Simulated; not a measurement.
## O_i (4-fold void) (0) in a 36-atom cell of SnO2 (P4_2/mnm)

Wanted: the geometry of O_i (4-fold void) at charge 0 in SnO2 (P4_2/mnm), and the states that it brings. We take a cell of 36 host atoms with 1 O put in.

Method: plane-wave PAW DFT, PBEsol; relaxation and single points of a defect supercell.

**1. The starting structure**

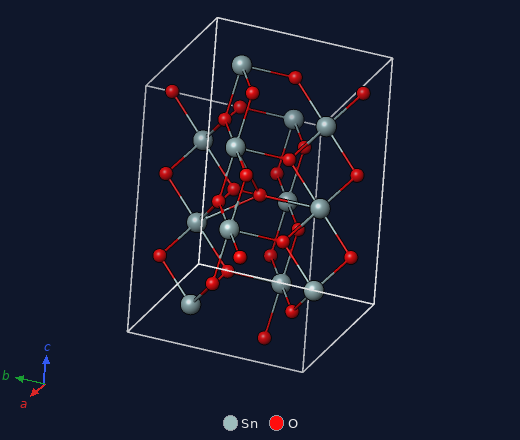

The cell as given, from a free direction (tin teal, oxygen red).

The cell holds 37 atoms: 12 Sn and 25 O. Its edges and angles: a = 6.744 Å, b = 6.744 Å, c = 9.637 Å, α = 90.0°, β = 90.0°, γ = 90.0°. It derives from SnO2 (space group P4_2/mnm). Nearest the centre at fractional (0.250, 0.250, 0.750): O37 at 0.00 Å, O35 at 1.91 Å, O33 at 1.91 Å, O31 at 1.91 Å, O30 at 1.91 Å, Sn28 at 2.52 Å, Sn27 at 2.52 Å, Sn26 at 2.52 Å.

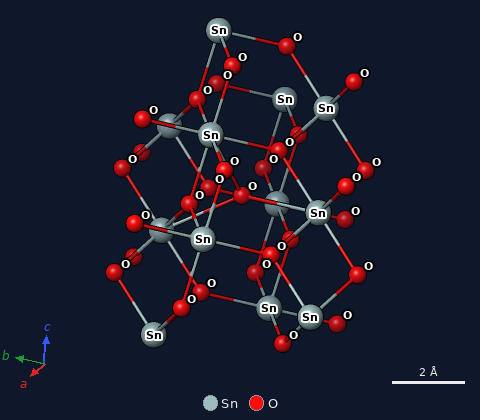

The atoms within 5 Å of the centre.

Known beforehand: the electronic dielectric constant, (4.59, 4.59, 4.90), and the static one, (13.49, 13.49, 10.42), computed on the host (DFPT, PBEsol).

The cell's shortest repeat is 6.7 Å.

**2. Relaxing the atoms, PBEsol**

The atoms start from small random displacements, which break the site symmetry. Forces are taken at one point at (¼, ¼, ¼).

The input, q0.relax/input.yaml:

```yaml
crystal:
  lattice:
    - [4.76840094, 4.76840094, 0.0]
    - [-4.76840094, 4.76840094, 0.0]
    - [0.0, 0.0, 9.63728466]
  atoms:
    - { symbol: Sn, position: [0.0, 0.5, 0.16666667] }
    - { symbol: Sn, position: [0.5, 0.0, 0.16666667] }
    - { symbol: Sn, position: [0.0, 0.0, 0.0] }
    - { symbol: Sn, position: [0.5, 0.5, 0.0] }
    - { symbol: O, position: [0.0, 0.80625417, 0.16666667] }
    - { symbol: O, position: [0.5, 0.30625417, 0.16666667] }
    - { symbol: O, position: [0.0, 0.19374583, 0.16666667] }
    - { symbol: O, position: [0.5, 0.69374583, 0.16666667] }
    - { symbol: O, position: [0.30625417, 0.0, 0.0] }
    - { symbol: O, position: [0.80625417, 0.5, 0.0] }
    - { symbol: O, position: [0.19374583, 0.5, 0.0] }
    - { symbol: O, position: [0.69374583, 0.0, 0.0] }
    - { symbol: Sn, position: [0.0, 0.5, 0.5] }
    - { symbol: Sn, position: [0.5, 0.0, 0.5] }
    - { symbol: Sn, position: [0.0, 0.0, 0.33333333] }
    - { symbol: Sn, position: [0.5, 0.5, 0.33333333] }
    - { symbol: O, position: [0.0, 0.80625417, 0.5] }
    - { symbol: O, position: [0.5, 0.30625417, 0.5] }
    - { symbol: O, position: [0.0, 0.19374583, 0.5] }
    - { symbol: O, position: [0.5, 0.69374583, 0.5] }
    - { symbol: O, position: [0.30625417, 0.0, 0.33333333] }
    - { symbol: O, position: [0.80625417, 0.5, 0.33333333] }
    - { symbol: O, position: [0.19374583, 0.5, 0.33333333] }
    - { symbol: O, position: [0.69374583, 0.0, 0.33333333] }
    - { symbol: Sn, position: [0.0, 0.5, 0.83333333] }
    - { symbol: Sn, position: [0.5, 0.0, 0.83333333] }
    - { symbol: Sn, position: [0.0, 0.0, 0.66666667] }
    - { symbol: Sn, position: [0.5, 0.5, 0.66666667] }
    - { symbol: O, position: [0.0, 0.80625417, 0.83333333] }
    - { symbol: O, position: [0.5, 0.30625417, 0.83333333] }
    - { symbol: O, position: [0.0, 0.19374583, 0.83333333] }
    - { symbol: O, position: [0.5, 0.69374583, 0.83333333] }
    - { symbol: O, position: [0.30625417, 0.0, 0.66666667] }
    - { symbol: O, position: [0.80625417, 0.5, 0.66666667] }
    - { symbol: O, position: [0.19374583, 0.5, 0.66666667] }
    - { symbol: O, position: [0.69374583, 0.0, 0.66666667] }
    - { symbol: O, position: [0.25, 0.25, 0.75] }
  host:
    repeats: [1, 1, 3]
    atoms:
      - { symbol: Sn, position: [0.0, 0.5, 0.5] }
      - { symbol: Sn, position: [0.5, 0.0, 0.5] }
      # ... 10 more atoms of the perfect host
basis:
  ecutwfc: 420
  xc_grid: 2
hamiltonian:
  xc: pbesol
kpoints:
  mp_grid: { grid: [1, 1, 1], shift: [0.25, 0.25, 0.25] }
scf:
  occupations: { method: fixed }
  max_iter: 60
output:
  forces: true
  charged_corrections:
    epsilon: [4.59, 4.59, 4.9]
    static_epsilon: [13.49, 13.49, 10.42]
    defect_position: [0.25, 0.25, 0.75]
relax:
  f_tol: 0.02
  max_steps: 80
  random_displacement: { seed: 173 }
checkpoint:
  write: "../q0.relax.run"
  compress: false
  write_wavefunctions: true
  write_every: 100000
```

Launch:

```
dft run input.yaml --threads 2 --pin off --max-ram 3768MiB --backend cpu --events-out ev --progress --plain --runs-dir out
```

Numbers of over 12 decimals in the logs are rounded to 6 here.

Log:

```text
[... repeated set-up lines and file paths are left out, and long positions are rounded to six places ...]
Engine: dft, aarch64-unknown-linux-gnu
Pseudopotentials: kind: paw
Pseudopotential: Sn, paw, valence charge 14, recommended cutoff 420 eV (normal), Sn.paw
Pseudopotential: O, paw, valence charge 6, recommended cutoff 420 eV (normal), O.paw
Functional definition: PBEsol
  exchange = pbesol_x
  correlation = pbesol_c
Crystal: 37 atoms, lattice volume = 438.258 Å³
Basis set: ecut = 420 eV, 8561 PW (Γ), exchange–correlation on 96×96×144 points (8 copies of the dense FFT grid, shifted against one another)
Bands: 196, of which v1, the nominal top of the filled ones, is band 159 counted from 1 (158 counted from 0)
Symmetry: 1 space group operations
k-points: 1
Non-local potential: Sn, projectors of the file, l = 0: 2, l = 1: 2, l = 2: 2, l = 3: 2
Non-local potential: O, projectors of the file, l = 0: 2, l = 1: 2, l = 2: 1
PAW form: soft (Blöchl's): semilocal exchange-correlation on the pseudo side does not see the compensation charge
PAW frozen core: Sn, regenerated for the run's functional, and the local potential with it (the file was generated under x = pbe(κ = 0.804, μ = 0.219515), c = pbe(β = 0.066725))
PAW frozen core: O, regenerated for the run's functional, and the local potential with it (the file was generated under x = pbe(κ = 0.804, μ = 0.219515), c = pbe(β = 0.066725))
PAW one-centre angular grid: Sn, 590 points (default); XC on 64 Gauss nodes
PAW one-centre angular grid: O, 110 points (default); XC on 64 Gauss nodes
Initial density: superposition of atomic densities (neutral atoms: chi_scale 0, normalization atom), corrected by the library's trained network
Initial wavefunctions: pseudopotential atomic-orbital guess
Functional: x = pbesol(κ = 0.804, μ = 0.123457), c = pbesol(β = 0.046)
SCF iter   1: F=—  HF=-85409.687148 eV  |F-HF|=—  |Δ(HF+E_count)|=         —  Δρ=2.08e-2  dr2=1.54e0  ethr=1.77e-3  ⟨swp⟩=5.0  Hψ=598  notcnv=0  defer=35
preconditioner: auto → Resta (q_TF=auto, 2.586 Å⁻¹)  ε∞=3.7  [insulator: Δε(μ)=0.443 eV  Ē_g=19.145 eV  n_scr=122 (ndim 8)  ℏωp=31.6 eV  f_vac=0.027  ε∞_Penn≈3.7]
SCF iter   2: F=—  HF=-85409.390348 eV  |F-HF|=—  |Δ(HF+E_count)|=   2.97e-1  Δρ=1.23e-2  dr2=6.67e-1  ethr=4.85e-4  ⟨swp⟩=2.0  Hψ=271  notcnv=0  defer=35
SCF iter   3: F=—  HF=-85409.357532 eV  |F-HF|=—  |Δ(HF+E_count)|=   3.28e-2  Δρ=8.18e-3  dr2=3.13e-1  ethr=2.10e-4  ⟨swp⟩=3.0  Hψ=242  notcnv=0  defer=35
SCF iter   4: F=—  HF=-85409.324592 eV  |F-HF|=—  |Δ(HF+E_count)|=   3.29e-2  Δρ=4.11e-3  dr2=7.88e-2  ethr=9.83e-5  ⟨swp⟩=2.0  Hψ=216  notcnv=0  defer=34
SCF iter   5: F=—  HF=-85409.316797 eV  |F-HF|=—  |Δ(HF+E_count)|=   7.79e-3  Δρ=3.00e-3  dr2=1.98e-2  ethr=2.48e-5  ⟨swp⟩=2.0  Hψ=241  notcnv=0  defer=35
SCF iter   6: F=—  HF=-85409.315097 eV  |F-HF|=—  |Δ(HF+E_count)|=   1.70e-3  Δρ=1.63e-3  dr2=4.97e-3  ethr=6.24e-6  ⟨swp⟩=2.0  Hψ=229  notcnv=0  defer=35
SCF iter   7: F=—  HF=-85409.314690 eV  |F-HF|=—  |Δ(HF+E_count)|=   4.07e-4  Δρ=9.61e-4  dr2=1.82e-3  ethr=1.56e-6  ⟨swp⟩=2.0  Hψ=198  notcnv=0  defer=33
SCF iter   8: F=—  HF=-85409.314645 eV  |F-HF|=—  |Δ(HF+E_count)|=   4.50e-5  Δρ=3.72e-4  dr2=5.88e-4  ethr=5.71e-7  ⟨swp⟩=2.0  Hψ=240  notcnv=0  defer=34
SCF iter   9: F=—  HF=-85409.314619 eV  |F-HF|=—  |Δ(HF+E_count)|=   2.55e-5  Δρ=2.09e-4  dr2=1.71e-4  ethr=1.85e-7  ⟨swp⟩=2.0  Hψ=166  notcnv=0  defer=34
SCF iter  10: F=-85409.314616 eV  HF=-85409.314614 eV  |F-HF|=1.47e-6  |Δ(HF+E_count)|=   5.16e-6  Δρ=4.64e-5  dr2=7.62e-6  ethr=3.14e-9  ⟨swp⟩=4.0  Hψ=657  notcnv=0
SCF 1 converged in 10 iterations: F = -85409.314616 eV  dr2 = 7.62e-6
  greatest PAW one-centre occupation: 0.997 electrons in one spin orbital (limit 2), on the Sn atom at site 15 (counted from 0), in its partial waves of l = 2
relax step   1: F+E_penalty+E_count = -85409.31461564 eV  Δ(F+E_penalty+E_count) = +0.000e0 eV  max|allowed force component| = 5.136e0 eV/Å  Δτ_max = 0.0000 Å  (10 SCF iters, dr2 threshold 1.00e-5 eV, accepted)
[... the SCF cycles and remarks between the steps are left out from here to the last step ...]
relax step   2: F+E_penalty+E_count = -85411.88501723 eV  Δ(F+E_penalty+E_count) = -2.570e0 eV  max|allowed force component| = 3.766e0 eV/Å  Δτ_max = 0.1948 Å  (8 SCF iters, dr2 threshold 1.00e-4 eV, accepted)
relax step   3: F+E_penalty+E_count = -85413.08264585 eV  Δ(F+E_penalty+E_count) = -1.198e0 eV  max|allowed force component| = 1.802e0 eV/Å  Δτ_max = 0.1985 Å  (7 SCF iters, dr2 threshold 1.00e-4 eV, accepted)
relax step   4: F+E_penalty+E_count = -85413.56935696 eV  Δ(F+E_penalty+E_count) = -4.867e-1 eV  max|allowed force component| = 7.862e-1 eV/Å  Δτ_max = 0.1961 Å  (7 SCF iters, dr2 threshold 1.00e-4 eV, accepted)
relax step   5: F+E_penalty+E_count = -85413.82935523 eV  Δ(F+E_penalty+E_count) = -2.600e-1 eV  max|allowed force component| = 4.704e-1 eV/Å  Δτ_max = 0.2000 Å  (7 SCF iters, dr2 threshold 1.00e-4 eV, accepted)
relax step   6: F+E_penalty+E_count = -85413.97036639 eV  Δ(F+E_penalty+E_count) = -1.410e-1 eV  max|allowed force component| = 3.731e-1 eV/Å  Δτ_max = 0.2000 Å  (7 SCF iters, dr2 threshold 4.21e-5 eV, accepted)
relax step   7: F+E_penalty+E_count = -85414.01566715 eV  Δ(F+E_penalty+E_count) = -4.530e-2 eV  max|allowed force component| = 4.268e-1 eV/Å  Δτ_max = 0.2000 Å  (7 SCF iters, dr2 threshold 4.98e-5 eV, accepted)
relax step   8: F+E_penalty+E_count = -85414.11434837 eV  Δ(F+E_penalty+E_count) = -9.868e-2 eV  max|allowed force component| = 5.336e-1 eV/Å  Δτ_max = 0.2000 Å  (7 SCF iters, dr2 threshold 1.00e-4 eV, accepted)
relax step   9: F+E_penalty+E_count = -85414.09338367 eV  Δ(F+E_penalty+E_count) = +2.096e-2 eV  max|allowed force component| = 1.506e0 eV/Å  Δτ_max = 0.1900 Å  (7 SCF iters, dr2 threshold 1.00e-4 eV, rejected (line search))
relax step  10: F+E_penalty+E_count = -85414.22483511 eV  Δ(F+E_penalty+E_count) = -1.105e-1 eV  max|allowed force component| = 3.934e-1 eV/Å  Δτ_max = 0.0950 Å  (9 SCF iters, accepted)
relax step  11: F+E_penalty+E_count = -85414.30568942 eV  Δ(F+E_penalty+E_count) = -8.085e-2 eV  max|allowed force component| = 5.402e-1 eV/Å  Δτ_max = 0.0974 Å  (6 SCF iters, dr2 threshold 8.41e-5 eV, accepted)
relax step  12: F+E_penalty+E_count = -85414.39644684 eV  Δ(F+E_penalty+E_count) = -9.076e-2 eV  max|allowed force component| = 3.816e-1 eV/Å  Δτ_max = 0.1500 Å  (7 SCF iters, dr2 threshold 1.00e-4 eV, accepted)
relax step  13: F+E_penalty+E_count = -85414.40569054 eV  Δ(F+E_penalty+E_count) = -9.244e-3 eV  max|allowed force component| = 1.403e-1 eV/Å  Δτ_max = 0.0312 Å  (5 SCF iters, dr2 threshold 7.27e-5 eV, accepted)
relax step  14: F+E_penalty+E_count = -85414.40235531 eV  Δ(F+E_penalty+E_count) = +3.335e-3 eV  max|allowed force component| = 1.635e-1 eV/Å  Δτ_max = 0.0568 Å  (7 SCF iters, dr2 threshold 2.66e-6 eV, rejected (line search))
relax step  15: F+E_penalty+E_count = -85414.40888610 eV  Δ(F+E_penalty+E_count) = -3.196e-3 eV  max|allowed force component| = 4.396e-2 eV/Å  Δτ_max = 0.0284 Å  (8 SCF iters, accepted)
SCF iter   1: F=—  HF=-85414.409522 eV  |F-HF|=—  |Δ(HF+E_count)|=         —  Δρ=1.66e-3  dr2=2.67e-3  ethr=2.05e-5  ⟨swp⟩=5.0  Hψ=376  notcnv=0  defer=35
SCF iter   2: F=—  HF=-85414.409155 eV  |F-HF|=—  |Δ(HF+E_count)|=   3.67e-4  Δρ=8.27e-4  dr2=7.60e-4  ethr=8.40e-7  ⟨swp⟩=1.0  Hψ=212  notcnv=0  defer=35
SCF iter   3: F=—  HF=-85414.409079 eV  |F-HF|=—  |Δ(HF+E_count)|=   7.69e-5  Δρ=1.12e-4  dr2=4.77e-5  ethr=2.39e-7  ⟨swp⟩=2.0  Hψ=323  notcnv=0  defer=33
SCF iter   4: F=—  HF=-85414.408980 eV  |F-HF|=—  |Δ(HF+E_count)|=   9.85e-5  Δρ=8.08e-5  dr2=2.41e-5  ethr=1.50e-8  ⟨swp⟩=2.0  Hψ=323  notcnv=0  defer=32
SCF iter   5: F=—  HF=-85414.408977 eV  |F-HF|=—  |Δ(HF+E_count)|=   3.12e-6  Δρ=2.94e-5  dr2=3.40e-6  ethr=7.58e-9  ⟨swp⟩=2.0  Hψ=323  notcnv=0  defer=32
SCF iter   6: F=—  HF=-85414.408977 eV  |F-HF|=—  |Δ(HF+E_count)|=   1.39e-7  Δρ=1.43e-5  dr2=8.00e-7  ethr=1.07e-9  ⟨swp⟩=2.0  Hψ=252  notcnv=0  defer=32
SCF iter   7: F=-85414.408977 eV  HF=-85414.408977 eV  |F-HF|=1.46e-8  |Δ(HF+E_count)|=   5.42e-8  Δρ=2.62e-6  dr2=2.85e-8  ethr=3.14e-11  ⟨swp⟩=4.0  Hψ=758  notcnv=0
SCF 16 converged in 7 iterations: F = -85414.408977 eV  dr2 = 2.85e-8
relax step  16: F+E_penalty+E_count = -85414.40897676 eV  Δ(F+E_penalty+E_count) = -9.066e-5 eV  max|allowed force component| = 9.438e-3 eV/Å  Δτ_max = 0.0093 Å  (7 SCF iters, accepted)
NSCF: frozen V_eff on 1 k-points
the band table was solved once a step of the walk had ended and its energy, with any forces and stress, was formed, with the checks that follow a solve (899 applications of the Hamiltonian). They found nothing against the state; [...]
SCF converged after 7 iterations
Free energy (F): -85414.408977 eV
Harris-Foulkes:  -85414.408977 eV  (|F-HF|=1.46e-8)
Internal energy: -85414.408977 eV  (E = F + TS)
E sigma→0 (E₀):  -85414.408977 eV
Fermi energy:    9.285769 eV
--- Per-component energies (eV) ---
  E_band       = -752.834373
  E_kinetic    = 6658.340597
  E_local      = -17398.215436  (includes V_loc(G=0)·N_el)
  E_nonlocal   = 883.869870
  E_hartree    = 8967.137332
  E_xc         = -6336.368679
  E_vxc        = -3465.622436  (∫ρ·V_xc dr)
  E_paw        = -52731.446790  (= ΣΔE_a)
  E_vpaw       = -5365.539503  (= ΣTr[D̂ρ^β])
  E_aug_tail   = 0.061479  (compensation charges beyond the density's cutoff)
  E_ewald      = -25462.087624
  E_core_change = 4.300275  (= ΣΔE_core)
  E_smearing   = -0.000000  (= −TS)
  E_closure    = -0.000000  (closes the sum)
  Σ components = -85414.408977   (vs F -85414.408977, Δ=0.00e0)
--- Forces (eV/Å), atoms counted from 1 ---
  atom   1  Sn     0.00136343    -0.00187461     0.00323444
  atom   2  Sn     0.00033526     0.00029173     0.00385156
  atom   3  Sn     0.00157207    -0.00015220     0.00105178
  atom   4  Sn     0.00071197     0.00253127     0.00189721
  atom   5  O      0.00184848     0.00452735    -0.00124316
  atom   6  O      0.00197877     0.00383380    -0.00115826
  atom   7  O     -0.00120234    -0.00443736    -0.00174183
  atom   8  O     -0.00307235    -0.00231114    -0.00005487
  atom   9  O     -0.00429624     0.00296575    -0.00264558
  atom  10  O     -0.00501676     0.00122275    -0.00067228
  atom  11  O      0.00474650    -0.00394446    -0.00058304
  atom  12  O      0.00330416    -0.00367251    -0.00009241
  atom  13  Sn     0.00047934     0.00043840    -0.00094700
  atom  14  Sn    -0.00362524     0.00136030    -0.00317868
  atom  15  Sn    -0.00104298    -0.00107750    -0.00078425
  atom  16  Sn     0.00091927     0.00000365     0.00246308
  atom  17  O     -0.00186061     0.00243716     0.00318758
  atom  18  O      0.00134064     0.00283042    -0.00036641
  atom  19  O     -0.00161829    -0.00441643     0.00136514
  atom  20  O     -0.00255989    -0.00466275     0.00102493
  atom  21  O     -0.00327339     0.00575190     0.00092421
  atom  22  O     -0.00207719     0.00552861    -0.00183963
  atom  23  O      0.00288122    -0.00438397    -0.00071061
  atom  24  O      0.00292124    -0.00352596    -0.00090388
  atom  25  Sn    -0.00190296     0.00259230    -0.00109350
  atom  26  Sn     0.00133375     0.00081054    -0.00049767
  atom  27  Sn     0.00387915    -0.00585695    -0.00334565
  atom  28  Sn     0.00047522    -0.00018141    -0.00420215
  atom  29  O      0.00310332     0.00362697     0.00061805
  atom  30  O      0.00345721     0.00180888     0.00050200
  atom  31  O     -0.00132696     0.00177149     0.00023326
  atom  32  O     -0.00592095    -0.00180473    -0.00024021
  atom  33  O      0.00943995     0.00252921    -0.00445138
  atom  34  O     -0.00316340     0.00198177    -0.00077728
  atom  35  O      0.00002703     0.00007145     0.00229716
  atom  36  O     -0.00034018    -0.00123006     0.00826423
  atom  37  O     -0.00372819    -0.00533009     0.00061455
  max |Σ_I F_I| component: 9.01e-5 eV/Å
--- Band table (eV) ---
  k-point 0: bands = ["-12.6517", "-11.6944", "-11.5943", "-11.5663", [... 188 left out ...] "19.7568", "19.8255", "19.9372", "20.3452"]
--- Relaxed structure (16 steps of the walk, 14 accepted, 0 SCFs on fresh bases) ---
  F+E_penalty+E_count = -85414.40897676 eV   max|allowed force component| = 9.438e-3 eV/Å
  atoms:
    - { symbol: Sn, position: [0.004787, 0.506863, 0.168548] }
    - { symbol: Sn, position: [0.497520, 0.006663, 0.168508] }
    - { symbol: Sn, position: [0.004749, 0.007423, 0.002263] }
    - { symbol: Sn, position: [0.502137, 0.516356, 0.002585] }
    - { symbol: O, position: [0.009610, 0.813043, 0.168856] }
    - { symbol: O, position: [0.500162, 0.313048, 0.165425] }
    - { symbol: O, position: [0.005197, 0.200716, 0.168348] }
    - { symbol: O, position: [0.495671, 0.700358, 0.171619] }
    - { symbol: O, position: [0.308628, 0.010218, 0.003653] }
    - { symbol: O, position: [0.808327, 0.520259, 0.004804] }
    - { symbol: O, position: [0.194922, 0.503458, -0.000677] }
    - { symbol: O, position: [0.698864, -0.002408, 0.009016] }
    - { symbol: Sn, position: [-0.003853, 0.507178, 0.501626] }
    - { symbol: Sn, position: [0.514921, -0.000570, 0.492104] }
    - { symbol: Sn, position: [0.005201, 0.006439, 0.334972] }
    - { symbol: Sn, position: [0.502202, 0.496883, 0.334525] }
    - { symbol: O, position: [-0.033677, 0.812001, 0.498264] }
    - { symbol: O, position: [0.500208, 0.305050, 0.503454] }
    - { symbol: O, position: [-0.003401, 0.198397, 0.503609] }
    - { symbol: O, position: [0.516135, 0.690605, 0.496194] }
    - { symbol: O, position: [0.309011, 0.007897, 0.333603] }
    - { symbol: O, position: [0.808409, 0.497058, 0.332240] }
    - { symbol: O, position: [0.194917, 0.506119, 0.337877] }
    - { symbol: O, position: [0.699255, 0.011833, 0.327774] }
    - { symbol: Sn, position: [-0.003818, 0.506501, 0.835595] }
    - { symbol: Sn, position: [0.513867, 0.014240, 0.844977] }
    - { symbol: Sn, position: [-0.016294, 0.006603, 0.668714] }
    - { symbol: Sn, position: [0.498221, 0.507043, 0.668582] }
    - { symbol: O, position: [-0.000187, 0.815248, 0.833773] }
    - { symbol: O, position: [0.518537, 0.322867, 0.840708] }
    - { symbol: O, position: [-0.035132, 0.201779, 0.839048] }
    - { symbol: O, position: [0.496744, 0.708515, 0.833982] }
    - { symbol: O, position: [0.289435, -0.081429, 0.622008] }
    - { symbol: O, position: [0.804958, 0.508351, 0.668615] }
    - { symbol: O, position: [0.191856, 0.506024, 0.668602] }
    - { symbol: O, position: [0.681255, 0.005595, 0.668895] }
    - { symbol: O, position: [0.288138, 0.095230, 0.714759] }
```

Elapsed: 99 s, on 2 threads of Arm Neoverse V2, shared host; peak memory 0.78 GiB; 3.2 min of CPU time.

(Part 1 of 2 ends here.)

[Logs are printed without paths, hosts, clocks, repeated set-up lines and the standing remarks that a program may print on its own settings, such as how far it seeks lower states.]

[Hosts, paths, dates, database ids (printed as entryN), source tags and the programs' standing remarks are cut or masked in the printed files.]

[A defect's name tells the site on which it was built; relaxed atoms can leave that site.]

[For some hosts the program warned that the k-mesh of the response run may be too coarse for force constants and the static dielectric constant; such warnings are not shown here.]
